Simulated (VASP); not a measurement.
# Where the states of TiPt₃ lie

TiPt₃ (space group Pm3̄m, No. 221), with a = 4.062 Å. Computed with vdW-DF2 in VASP (8 × 8 × 8 k-points). The cell was relaxed with vdW-DF2. Zero is the Fermi level.

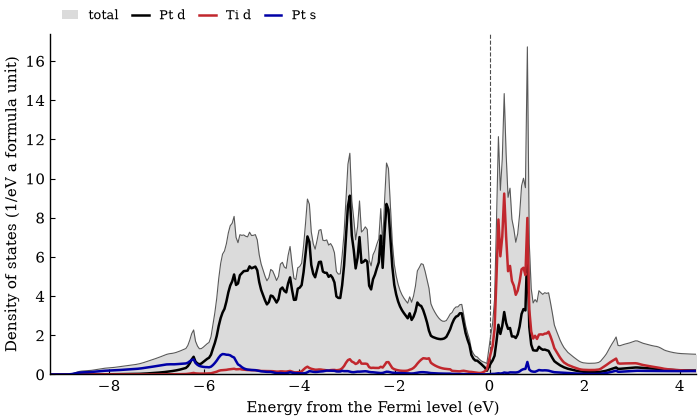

At the Fermi level there are 1.6 states per eV and formula unit; within 0.3 eV of it the states are mostly Ti d (about 60 %), then Pt d (25 %). The filled states reach without a break from zero down to about −8.7 eV and hold 34 electrons a formula unit; taken together they are mostly Pt d (about 70 %). The run's other about 7.9 electrons a formula unit lie deeper. Shares are parts of the total, and like the curves by orbital they count only what lies inside spheres round the atoms. The run leaves out spin–orbit coupling, which for Pt splits and shifts bands noticeably.

Cost of the run (VASP, SCF and DOS, vdW-DF2, TiPt3, 4 atoms, k-mesh 8×8×8, cutoff 400 eV): 39 s of wall time on 2 MPI ranks of Intel Xeon Platinum 8488C (Sapphire Rapids), shared host.
